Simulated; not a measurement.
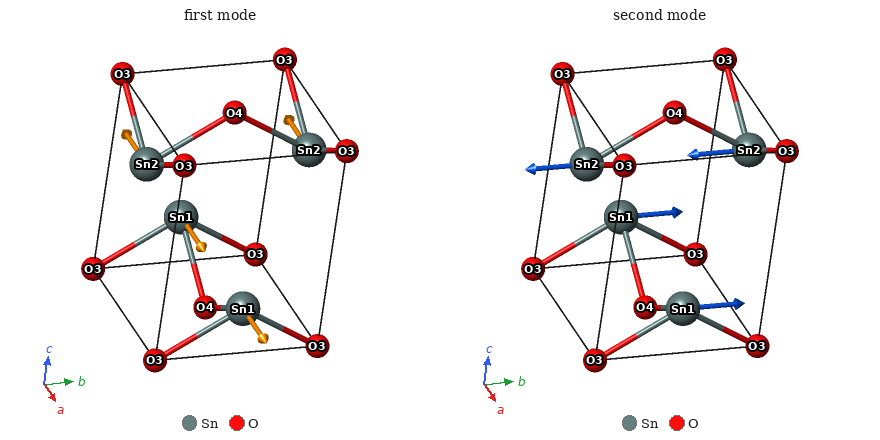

The system is SnO (P4/nmm, No. 129; 4 atoms in the cell); the picture shows the reference structure; its two panels give the patterns of the first and the second mode as arrows. The energy is mapped over two normal modes frozen in (zone-centre modes of the 4-atom cell of this scan). First axis: amplitude of mode 4 (105 cm⁻¹), largest displacement. Second axis: amplitude of mode 5 (105 cm⁻¹), largest displacement. Nothing is relaxed (the cell and all other modes fixed). The grid has 7 × 7 points; 10 points were computed and 39 follow by symmetry. Points are written as (first, second). Energies: eV per cell, counted from the lowest grid point. Method: DFT PBE, scalar-relativistic, plane waves, PAW. Settings: cutoff 520 eV, k-mesh 10×10×8 in the order of the run's cell vectors, gaussian smearing 0.05 eV, no spin polarisation.

Its coordinates:

```yaml
crystal:
  lattice:
    - [3.86728, 0.00000, 0.00000]
    - [0.00000, 3.86728, 0.00000]
    - [0.00000, 0.00000, 5.06794]
  atoms:
    - { symbol: Sn, position: [0.00000, 0.50000, 0.22869] }
    - { symbol: Sn, position: [0.50000, 0.00000, 0.77131] }
    - { symbol: O, position: [0.00000, 0.00000, 0.00000] }
    - { symbol: O, position: [0.50000, 0.50000, 0.00000] }
```

The input of one point:

```yaml
crystal:
  lattice:
    - [3.8672772812, 0.0, 0.0]
    - [0.0, 3.8672772812, 0.0]
    - [0.0, 0.0, 5.0679375214]
  atoms:
    - { symbol: Sn, position: [0.0, 0.5, 0.2286909982] }
    - { symbol: Sn, position: [0.5, 0.0, 0.7713090018] }
    - { symbol: O, position: [0.0, 0.0, 0.0] }
    - { symbol: O, position: [0.5, 0.5, 0.0] }
basis:
  ecutwfc: 520.0
kpoints:
  mp_grid: { grid: [10, 10, 8] }
hamiltonian:
  xc: pbe
scf:
  occupations: { method: gaussian, width: 0.05 }
output:
  forces: true
  stress: true
  eigenvalues: true
```

Range: amplitude of mode 4 (105 cm⁻¹), largest displacement from −0.250 to 0.250 Å; amplitude of mode 5 (105 cm⁻¹), largest displacement from −0.250 to 0.250 Å.

> What landscape does the calculation give?

The lowest grid point is at (0.000 Å, 0.000 Å). It is the only kind of minimum in the scanned range. The highest grid point, (−0.250 Å, −0.250 Å), lies 0.629 eV above the lowest. The gap on the k-mesh is 0.5 eV at the lowest point and runs from 0.5 to 0.6 eV over the map.

```
second ↓, first →  −0.250  −0.167  −0.083  0.000  0.083  0.167  0.250
            0.250   0.629   0.453   0.353  0.320  0.353  0.453  0.629
            0.167   0.453   0.273   0.170  0.137  0.170  0.273  0.453
            0.083   0.353   0.170   0.067  0.034  0.067  0.170  0.353
            0.000   0.320   0.137   0.034  0.000  0.034  0.137  0.320
           −0.083   0.353   0.170   0.067  0.034  0.067  0.170  0.353
           −0.167   0.453   0.273   0.170  0.137  0.170  0.273  0.453
           −0.250   0.629   0.453   0.353  0.320  0.353  0.453  0.629
```

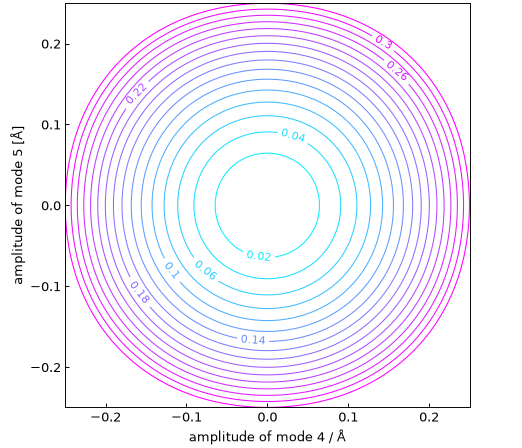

Drawn: contour lines labelled in eV (none above 0.32). Between grid points the surface is interpolated.

Each point was launched as `dft run input.yaml --threads 1 --pin off --max-ram 2048MiB --backend cpu --events-out ev --progress --plain --runs-dir out`. The whole map (10 points run) took 3.9 min on 1 thread of Intel(R) Xeon(R) Platinum 8488C (Sapphire Rapids), on a shared host.
